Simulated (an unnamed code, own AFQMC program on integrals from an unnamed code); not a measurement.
# ZrSiH3I2O (doublet): AFQMC on the coupled-cluster ladder as a fragment species, def2-SVP

Aim: compute ZrSiH3I2O (doublet) with auxiliary-field quantum Monte Carlo on the same integrals as coupled cluster, and set the energies side by side.

Computed with the unnamed code, Gaussian basis, and an in-house AFQMC program on its integrals; all values are calculated. Level: def2-SVP, frozen cores.

The runs, in order: PBE (unrestricted); CCSD(T) on UHF; r2SCAN (unrestricted); CCSD(T) on UHF; MP2 on UHF; PBE0 (unrestricted); B3LYP (unrestricted); wB97M-V (unrestricted); B2PLYP (unrestricted); Phaseless AFQMC, CISD trial on UHF.

13 further runs of the same task are left out: 5 that didn't finish, 8 set aside as unsound or not needed.

### Step 1. What is computed

The geometry is a PBE0/def2-SVP stationary point (not a proven minimum). No spin-orbit coupling is included. Elements past krypton take def2 core potentials.

8 atoms, charge 0, spin multiplicity 2.

Atoms are counted from 1 here; the program's logs count them from 0.

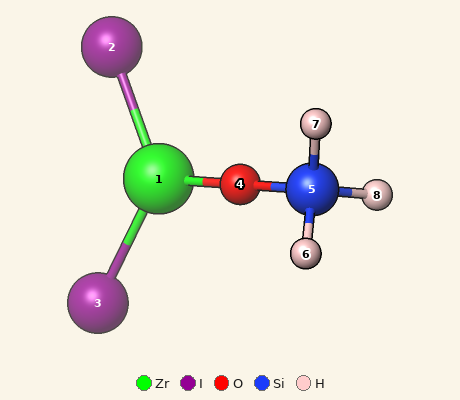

The structure; zirconium green, iodine purple, oxygen red, silicon blue, hydrogen pink; atoms are numbered from 1 in the order of the file.

### Step 2. PBE (unrestricted)

Contents of in.yaml:

```yaml
crystal:
  periodic: [false, false, false]
  atoms:
    - {symbol: Zr, position_ang: [-0.199622, 0.544821, -1.673814]}
    - {symbol: I, position_ang: [2.040990, 1.175013, -3.078798]}
    - {symbol: I, position_ang: [-2.451929, -0.533072, -2.749982]}
    - {symbol: O, position_ang: [-0.187949, 0.874566, 0.201414]}
    - {symbol: Si, position_ang: [-0.177127, 1.168646, 1.856413]}
    - {symbol: H, position_ang: [-1.557886, 1.521370, 2.292044]}
    - {symbol: H, position_ang: [0.754003, 2.297162, 2.139280]}
    - {symbol: H, position_ang: [0.282350, -0.063555, 2.557262]}
basis:
  gaussian: {orbitals: def2-SVP}
magnetization: {spin_polarized: true, initial_magnetization: 1}
hamiltonian: {xc: {name: PBE}}
output: {orbitals: {seedname: orbitals}}
```

Launch:

```
dft run in.yaml --threads 1 --pin off --events-out ev --progress --plain --max-ram 5632MiB --backend cpu
```

The log of the run:

```text
Functional definition: PBE
  name "PBE"
  cite "Perdew, Burke & Ernzerhof, Phys. Rev. Lett. 77, 3865 (1996) doi:10.1103/PhysRevLett.77.3865"
  parent pbe
  parameter kappa = 0.804
  parameter beta = 0.06672455060314922
  exchange = pbe_x(kappa = kappa, mu = beta*pi^2/3)
  correlation = pbe_c(beta = beta)
1423 factors; their error is unknown
mean field evaluation 1: about -27443.2805 eV, gradient 4.3e1 eV
mean field evaluation 2: about -27360.9120 eV, gradient 1.3e2 eV
mean field evaluation 4: about -27443.3827 eV, gradient 3.4e1 eV
mean field evaluation 8: about -27450.3635 eV, gradient 1.5e-1 eV
mean field evaluation 16: about -27450.3226 eV, gradient 4.7e-4 eV
mean field -27450.32264966 eV, -1008.7807508780 hartree, gradient 1.6e-5 eV, S^2 0.754399; 3 other end points of the search recorded, 0 dependent functions left out
reference -27450.32270829 eV, -1008.7807530327 hartree; 44, 43 occupied and 86, 87 virtual orbitals, 1423 factors
Total energy: -27450.32270829 eV, -1008.7807530327 hartree
```

Wall time 11 s (1 thread of AMD EPYC 7R13 (Zen 3), shared host); peak memory 4.4 GiB.

From the report: ⟨S²⟩ of the determinant 0.754 (pure doublet: 0.75).

### Step 3. CCSD(T) on UHF

in.yaml: that of step 2 with these lines changed.

```diff
@@ -14,3 +14,2 @@
 magnetization: {spin_polarized: true, initial_magnetization: 1}
-hamiltonian: {xc: {name: PBE}}
-output: {orbitals: {seedname: orbitals}}
+correlation: {method: ccsd_t, electrons: outside_noble_gas, hamiltonian_folder: ham}
```

Launch:

```
dft run in.yaml --threads 1 --pin off --events-out ev --progress --plain --max-ram 16896MiB --backend cuda --devices 0, --max-vram 18GiB
```

The log of the run, cut to the lines that bear on the results:

```text
Functional definition: HF
  name "HF"
  cite "Fock, Z. Phys. 61, 126 (1930) doi:10.1007/BF01340294"
  parent pbe
[...]
1443 factors; integrals over basis functions are off by at most 1.1e-3 eV
[...]
mean field -27360.44224810 eV, -1005.4777070437 hartree, gradient 4.8e-6 eV, S^2 0.756944; 11 other end points of the search recorded, 0 dependent functions left out
determinant -27360.44224810 eV, -1005.4777070437 hartree, with singles and doubles -27376.47090128 eV, -1006.0667491835 hartree
determinant -27359.85407185 eV, -1005.4560919655 hartree, with singles and doubles -27375.74529587 eV, -1006.0400836765 hartree
determinant -27359.18968588 eV, -1005.4316762311 hartree, with singles and doubles -27375.08640002 eV, -1006.0158697007 hartree
determinant -27357.96432645 eV, -1005.3866451029 hartree, with singles and doubles -27373.92810833 eV, -1005.9733032664 hartree
determinant -27357.83769698 eV, -1005.3819915557 hartree, with singles and doubles -27373.95044097 eV, -1005.9741239757 hartree
28 core orbitals not correlated: weight in the atoms' cores, before any rotation towards them, 0.943 or more for the frozen orbitals, at most 0.049 for the correlated occupied ones
reference -27360.44224810 eV, -1005.4777070437 hartree; 16, 15 occupied and 86, 87 virtual orbitals, 1443 factors
second order -14.93940271 eV of doubles, -0.00000000 eV of singles
cycle   1  -16.03061273 eV  change   -2.0e-3 eV  update   1.9e-3
[...]
cycle   9  -16.03091222 eV  change    7.6e-6 eV  update   5.2e-6
perturbative correction -0.49510565 eV, -0.0181947971 hartree
Total energy: -27376.96826597 eV, -1006.0850269986 hartree
```

Run time: 12 s. Hardware: 1 × NVIDIA H100 80GB HBM3 with 1 thread of AMD EPYC 7R13 (Zen 3), shared host; peak host memory 4.4 GiB.

From the report: ⟨S²⟩ of the determinant 0.757 (pure doublet: 0.75); correlation -16.5260 eV; T1 0.021; largest double amplitude 0.03.

This run also writes the integrals to the folder ham.

### Step 4. r2SCAN (unrestricted)

in.yaml: that of step 3 with these lines changed.

```diff
@@ -14,2 +14,2 @@
 magnetization: {spin_polarized: true, initial_magnetization: 1}
-correlation: {method: ccsd_t, electrons: outside_noble_gas, hamiltonian_folder: ham}
+hamiltonian: {xc: {name: r2SCAN}}
```

Launch:

```
dft run in.yaml --threads 1 --pin off --events-out ev --progress --plain --max-ram 5632MiB --backend cpu
```

The log of the run:

```text
Functional definition: r2SCAN
  name "r2SCAN"
  cite "Furness, Kaplan, Ning, Perdew & Sun, J. Phys. Chem. Lett. 11, 8208 (2020) doi:10.1021/acs.jpclett.0c02405"
  cite "Furness, Kaplan, Ning, Perdew & Sun, J. Phys. Chem. Lett. 11, 9248 (2020) doi:10.1021/acs.jpclett.0c03077"
  parent r2scan
  parameter k0 = 0.174
  parameter k1 = 0.065
  parameter a1 = 4.9479
  exchange = r2scan_x(k0 = k0, k1 = k1, a1 = a1)
  correlation = r2scan_c
1423 factors; their error is unknown
mean field evaluation 1: about -27456.7815 eV, gradient 3.9e1 eV
mean field evaluation 2: about -27390.6215 eV, gradient 1.3e2 eV
mean field evaluation 4: about -27459.8571 eV, gradient 2.0e1 eV
mean field evaluation 8: about -27462.5455 eV, gradient 1.9e-1 eV
mean field evaluation 16: about -27462.5020 eV, gradient 2.9e-4 eV
mean field -27462.50198335 eV, -1009.2283331357 hartree, gradient 4.1e-5 eV, S^2 0.755012; 3 other end points of the search recorded, 0 dependent functions left out
reference -27462.50200960 eV, -1009.2283341004 hartree; 44, 43 occupied and 86, 87 virtual orbitals, 1423 factors
Total energy: -27462.50200960 eV, -1009.2283341004 hartree
```

Wall time 30 s (1 thread of AMD EPYC 7R13 (Zen 3), shared host); peak memory 4.4 GiB.

From the report: ⟨S²⟩ of the determinant 0.755 (pure doublet: 0.75).

### Step 5. CCSD(T) on UHF

in.yaml: that of step 4 with these lines changed.

```diff
@@ -12,4 +12,4 @@
 basis:
-  gaussian: {orbitals: def2-SVP}
+  gaussian: {orbitals: def2-TZVPP}
 magnetization: {spin_polarized: true, initial_magnetization: 1}
-hamiltonian: {xc: {name: r2SCAN}}
+correlation: {method: ccsd_t, electrons: outside_noble_gas}
```

Launch:

```
dft run in.yaml --threads 1 --pin off --events-out ev --progress --plain --max-ram 16896MiB --backend cuda --devices 0, --max-vram 18GiB
```

The log of the run, cut to the lines that bear on the results:

```text
Functional definition: HF
  name "HF"
  cite "Fock, Z. Phys. 61, 126 (1930) doi:10.1007/BF01340294"
  parent pbe
[...]
2003 factors; integrals over basis functions are off by at most 1.3e-3 eV
[...]
mean field -27366.78237686 eV, -1005.7107024784 hartree, gradient 7.5e-6 eV, S^2 0.757559; 10 other end points of the search recorded, 0 dependent functions left out
determinant -27366.78237686 eV, -1005.7107024784 hartree, with singles and doubles -27387.75578154 eV, -1006.4814608838 hartree
determinant -27366.18702640 eV, -1005.6888237523 hartree, with singles and doubles -27387.08809112 eV, -1006.4569237135 hartree
determinant -27365.54965114 eV, -1005.6654006435 hartree, with singles and doubles -27386.46682844 eV, -1006.4340927313 hartree
determinant -27364.33882035 eV, -1005.6209034328 hartree, with singles and doubles -27385.36227777 eV, -1006.3935012429 hartree
28 core orbitals not correlated: weight in the atoms' cores, before any rotation towards them, 0.936 or more for the frozen orbitals, at most 0.057 for the correlated occupied ones
reference -27366.78237686 eV, -1005.7107024784 hartree; 16, 15 occupied and 227, 228 virtual orbitals, 2003 factors
second order -19.62317402 eV of doubles, -0.00000000 eV of singles
cycle   1  -20.77894527 eV  change    -1.3e0 eV  update   3.4e-2
[...]
cycle  11  -20.83802283 eV  change   -7.8e-6 eV  update   1.9e-5
perturbative correction -0.93665558 eV, -0.0344214576 hartree
Total energy: -27388.55705527 eV, -1006.5109071503 hartree
```

Wall time 30 s (1 × NVIDIA H100 80GB HBM3 with 1 thread of AMD EPYC 7R13 (Zen 3), shared host); peak host memory 4.4 GiB.

From the report: ⟨S²⟩ of the determinant 0.758 (pure doublet: 0.75); correlation -21.7747 eV; T1 0.020; largest double amplitude 0.03.

### Step 6. MP2 on UHF

in.yaml: that of step 5 with these lines changed.

```diff
@@ -12,4 +12,4 @@
 basis:
-  gaussian: {orbitals: def2-TZVPP}
+  gaussian: {orbitals: "def2-QZVPP.json"}
 magnetization: {spin_polarized: true, initial_magnetization: 1}
-correlation: {method: ccsd_t, electrons: outside_noble_gas}
+correlation: {method: mp2, electrons: outside_noble_gas}
```

The command is unchanged.

The log of the run, cut to the lines that bear on the results:

```text
Functional definition: HF
  name "HF"
  cite "Fock, Z. Phys. 61, 126 (1930) doi:10.1007/BF01340294"
  parent pbe
[...]
2807 factors; integrals over basis functions are off by at most 9.0e-4 eV
[...]
mean field -27367.28789212 eV, -1005.7292798215 hartree, gradient 4.5e-6 eV, S^2 0.757727; 7 other end points of the search recorded, 0 dependent functions left out
28 core orbitals not correlated: weight in the atoms' cores, before any rotation towards them, 0.935 or more for the frozen orbitals, at most 0.057 for the correlated occupied ones
reference -27367.28789212 eV, -1005.7292798215 hartree; 16, 15 occupied and 418, 419 virtual orbitals, 2807 factors
second order -21.56686973 eV of doubles, -0.00000000 eV of singles
Total energy: -27388.85476185 eV, -1006.5218476655 hartree
```

Run time: 13 s. Hardware: 1 × NVIDIA H100 80GB HBM3 with 1 thread of AMD EPYC 7R13 (Zen 3), shared host; peak host memory 4.4 GiB.

From the report: ⟨S²⟩ of the determinant 0.758 (pure doublet: 0.75).

### Step 7. PBE0 (unrestricted)

in.yaml: that of step 6 with these lines changed.

```diff
@@ -12,4 +12,5 @@
 basis:
-  gaussian: {orbitals: "def2-QZVPP.json"}
+  gaussian: {orbitals: def2-SVP}
 magnetization: {spin_polarized: true, initial_magnetization: 1}
-correlation: {method: mp2, electrons: outside_noble_gas}
+hamiltonian: {xc: {name: PBE0}}
+output: {orbitals: {seedname: orbitals}}
```

Launch:

```
dft run in.yaml --threads 1 --pin off --events-out ev --progress --plain --max-ram 5632MiB --backend cpu
```

The log of the run, cut to the lines that bear on the results:

```text
Functional definition: PBE0
  name "PBE0"
  cite "Adamo & Barone, J. Chem. Phys. 110, 6158 (1999) doi:10.1063/1.478522"
  cite "Perdew, Burke & Ernzerhof, Phys. Rev. Lett. 77, 3865 (1996) doi:10.1103/PhysRevLett.77.3865"
  parent pbe
[...]
1443 factors; integrals over basis functions are off by at most 1.1e-3 eV
[...]
mean field -27451.97502490 eV, -1008.8414745480 hartree, gradient 2.4e-5 eV, S^2 0.754302; 4 other end points of the search recorded, 0 dependent functions left out
reference -27451.97506791 eV, -1008.8414761288 hartree; 44, 43 occupied and 86, 87 virtual orbitals, 1443 factors
Total energy: -27451.97506791 eV, -1008.8414761288 hartree
```

Run time: 20 s. Hardware: 1 thread of AMD EPYC 7R13 (Zen 3), shared host; peak memory 4.4 GiB.

From the report: ⟨S²⟩ of the determinant 0.754 (pure doublet: 0.75).

### Step 8. B3LYP (unrestricted)

in.yaml: that of step 7 with these lines changed.

```diff
@@ -14,3 +14,2 @@
 magnetization: {spin_polarized: true, initial_magnetization: 1}
-hamiltonian: {xc: {name: PBE0}}
-output: {orbitals: {seedname: orbitals}}
+hamiltonian: {xc: {name: B3LYP}}
```

Launched as before.

The log of the run, cut to the lines that bear on the results:

```text
Functional definition: B3LYP
  name "B3LYP"
  cite "Stephens, Devlin, Chabalowski & Frisch, J. Phys. Chem. 98, 11623 (1994) doi:10.1021/j100096a001"
  cite "Becke, Phys. Rev. A 38, 3098 (1988) doi:10.1103/PhysRevA.38.3098"
  cite "Lee, Yang & Parr, Phys. Rev. B 37, 785 (1988) doi:10.1103/PhysRevB.37.785"
  cite "Vosko, Wilk & Nusair, Can. J. Phys. 58, 1200 (1980) doi:10.1139/p80-159"
[...]
1443 factors; integrals over basis functions are off by at most 1.1e-3 eV
[...]
mean field -27463.36270512 eV, -1009.2599640775 hartree, gradient 1.7e-5 eV, S^2 0.752551; 4 other end points of the search recorded, 0 dependent functions left out
reference -27463.36303093 eV, -1009.2599760505 hartree; 44, 43 occupied and 86, 87 virtual orbitals, 1443 factors
Total energy: -27463.36303093 eV, -1009.2599760505 hartree
```

It took 19 s on 1 thread of AMD EPYC 7R13 (Zen 3), shared host; peak memory 4.4 GiB.

From the report: ⟨S²⟩ of the determinant 0.753 (pure doublet: 0.75).

### Step 9. wB97M-V (unrestricted)

in.yaml: that of step 8 with these lines changed.

```diff
@@ -14,2 +14,3 @@
 magnetization: {spin_polarized: true, initial_magnetization: 1}
-hamiltonian: {xc: {name: B3LYP}}
+hamiltonian: {xc: {name: wB97M-V}}
+output: {orbitals: {seedname: orbitals}}
```

Launched as before.

The log of the run, cut to the lines that bear on the results:

```text
Functional definition: wB97M-V
  name "wB97M-V"
  cite "Mardirossian & Head-Gordon, J. Chem. Phys. 144, 214110 (2016) doi:10.1063/1.4952647"
  cite "Becke, J. Chem. Phys. 107, 8554 (1997) doi:10.1063/1.475007"
  cite "Vydrov & Van Voorhis, J. Chem. Phys. 133, 244103 (2010) doi:10.1063/1.3521275"
  # Of w^i u^j: cxij and so on, Table III.
[...]
  gx(w, u) = 1 - cx + cx01*u + cx10*w
  gss(w, u) = css00 + css04*u^4 + css10*w + css20*w^2 + css43*w^4*u^3
  gos(w, u) = cos00 + cos10*w + (cos20 + cos21*u)*w^2 + (cos60 + cos61*u)*w^6
[...]
      + integral(e_c_pw_mod_opposite_spin*gos(b97_w_opposite, b97_u_opposite)) + vv10(b, c)
1443 factors; integrals over basis functions are off by at most 1.1e-3 eV
363 factors; integrals over basis functions are off by at most 1.6e-5 eV
[...]
mean field -27452.54128787 eV, -1008.8622843284 hartree, gradient 2.8e-5 eV, S^2 0.751635; 4 other end points of the search recorded, 0 dependent functions left out
reference -27452.54135563 eV, -1008.8622868184 hartree; 44, 43 occupied and 86, 87 virtual orbitals, 1443 factors
Total energy: -27452.54135563 eV, -1008.8622868184 hartree
```

Wall time 90 s (1 thread of AMD EPYC 7R13 (Zen 3), shared host); peak memory 4.4 GiB.

From the report: ⟨S²⟩ of the determinant 0.752 (pure doublet: 0.75).

### Step 10. B2PLYP (unrestricted)

in.yaml: that of step 9 with these lines changed.

```diff
@@ -14,3 +14,3 @@
 magnetization: {spin_polarized: true, initial_magnetization: 1}
-hamiltonian: {xc: {name: wB97M-V}}
-output: {orbitals: {seedname: orbitals}}
+hamiltonian: {xc: {name: B2PLYP}}
+correlation: {electrons: outside_noble_gas}
```

Launched as before.

The log of the run, cut to the lines that bear on the results:

```text
Functional definition: B2PLYP
  name "B2PLYP"
  cite "Grimme, J. Chem. Phys. 124, 034108 (2006) doi:10.1063/1.2148954"
  cite "Becke, Phys. Rev. A 38, 3098 (1988) doi:10.1103/PhysRevA.38.3098"
  cite "Lee, Yang & Parr, Phys. Rev. B 37, 785 (1988) doi:10.1103/PhysRevB.37.785"
[...]
1443 factors; integrals over basis functions are off by at most 1.1e-3 eV
[...]
mean field -27426.79738170 eV, -1007.9162132265 hartree, gradient 7.4e-6 eV, S^2 0.753477; 4 other end points of the search recorded, 0 dependent functions left out
28 core orbitals not correlated: weight in the atoms' cores, before any rotation towards them, 0.964 or more for the frozen orbitals, at most 0.030 for the correlated occupied ones
reference -27426.79758813 eV, -1007.9162208127 hartree; 16, 15 occupied and 86, 87 virtual orbitals, 1443 factors
second order -19.00207342 eV of doubles, -0.00000000 eV of singles
Total energy: -27431.92814795 eV, -1008.1047654086 hartree
```

It took 29 s on 1 thread of AMD EPYC 7R13 (Zen 3), shared host; peak memory 4.4 GiB.

From the report: ⟨S²⟩ of the determinant 0.753 (pure doublet: 0.75).

### Step 11. Phaseless AFQMC, CISD trial on UHF

It reads the integrals that the CCSD(T) run on this determinant wrote.

Launch:

```
afqmc ham --method phaseless --trial cisd --walkers 900 --populations 20 --least-time 60 --time-step 0.005 --steps-per-block 50 --equilibration-blocks 40 --max-blocks 4000 --target-error 0.00034 --factor-cut 1e-05 --start spin_pure --seed 8573 --release-times 0.21,0.42,0.63,0.9 --release-step 0.03 --release-every 5 --taylor-order 6
```

The log of the run:

```text
orbitals 102  electrons 16 15  factors 867 of 1443
reference energy -1005.47770704 Eh
CCSD correlation -0.58912545 Eh in 16 cycles, weight of the determinant in the CISD state 0.7596
energy of the start -1006.066622 Eh
 block  time / (1/Eh)  mean weight  energy / Eh
     1     0.250  0.9984  -1006.041120
     2     0.500  0.9997  -1006.048753
     3     0.750  1.0000  -1006.060050
     4     1.000  1.0000  -1006.068194
     5     1.250  0.9994  -1006.071859
     6     1.500  1.0004  -1006.078081
     7     1.750  1.0005  -1006.081621
     8     2.000  0.9999  -1006.079354
     9     2.250  1.0001  -1006.079218
    10     2.500  1.0001  -1006.080104
    13     3.250  1.0000  -1006.080064
    17     4.250  0.9998  -1006.086429
    21     5.250  0.9997  -1006.092369
    25     6.250  1.0013  -1006.091754
    29     7.250  1.0000  -1006.086623
    33     8.250  1.0003  -1006.085315
    37     9.250  1.0005  -1006.090557
    41    10.250  0.9990  -1006.090096
    45    11.250  0.9996  -1006.084598
    49    12.250  0.9995  -1006.086086
    53    13.250  1.0009  -1006.085640
    57    14.250  1.0000  -1006.093670
    61    15.250  1.0001  -1006.089776
    65    16.250  1.0005  -1006.081393
    69    17.250  0.9998  -1006.090028
    73    18.250  0.9996  -1006.083993
    77    19.250  0.9998  -1006.088388
    81    20.250  0.9996  -1006.089928
    85    21.250  0.9989  -1006.084973
    89    22.250  1.0003  -1006.082145
    93    23.250  1.0010  -1006.088465
    97    24.250  0.9996  -1006.086740
   101    25.250  0.9999  -1006.086022
   105    26.250  1.0002  -1006.089228
   109    27.250  1.0000  -1006.085168
   113    28.250  1.0003  -1006.081982
   117    29.250  1.0001  -1006.088230
   121    30.250  1.0014  -1006.093665
   125    31.250  1.0001  -1006.087148
   129    32.250  0.9987  -1006.092143
   133    33.250  0.9994  -1006.093189
   137    34.250  1.0012  -1006.084780
   141    35.250  1.0008  -1006.093637
   145    36.250  1.0006  -1006.089415
   149    37.250  0.9996  -1006.093615
   153    38.250  1.0006  -1006.089763
   157    39.250  1.0003  -1006.087028
   161    40.250  1.0008  -1006.088224
   165    41.250  1.0004  -1006.083868
error from the spread of 20 populations
released: time / (1/Eh)  energy / Eh  error  mean overlap
  0.21  -1006.086728  0.000561  1.0017
  0.42  -1006.086920  0.000698  1.0064
  0.63  -1006.087294  0.000812  1.0041
  0.90  -1006.087901  0.001040  0.9983
energy -1006.087594 +/- 0.000502 Eh
```

Energy -27377.0381 ± 0.0137 eV. Caveats: constraint bias not in the error.

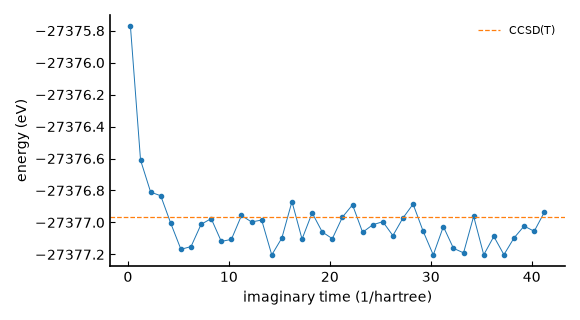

Block energies along the walk.

### Step 12. AFQMC on the ladder

On the UHF determinant, counted from CCSD(T) (a yardstick, not exact):

| level | energy (eV) | from CCSD(T) (meV) | statistical error (meV) |
| --- | --- | --- | --- |
| HF | -27360.4422 | +16526.0 |  |
| MP2 | -27375.3817 | +1586.6 |  |
| CCSD | -27376.4732 | +495.1 |  |
| CCSD(T) | -27376.9683 | 0.0 |  |
| Phaseless AFQMC, CISD trial, step 0.005, 900 walkers | -27377.0381 | -69.9 | 13.7 |

The functionals' totals stand on their own zeros and serve differences with other points: PBE -27450.323 eV; r2SCAN -27462.502 eV; PBE0 -27451.975 eV; B3LYP -27463.363 eV; wB97M-V -27452.541 eV; B2PLYP -27431.928 eV.

### Step 13. What came out

```
                                       quantity             value
Phaseless AFQMC, CISD trial on UHF from CCSD(T)  -69.9 ± 13.7 meV
```

**Reading.** On UHF the phaseless walk with the CISD trial lies -69.9 meV from CCSD(T), 5 times its error bar. Error bars are statistical and leave out the constraint, the time step and what remains of the start. I, Zr carry a core potential, and spin-orbit coupling is left out.
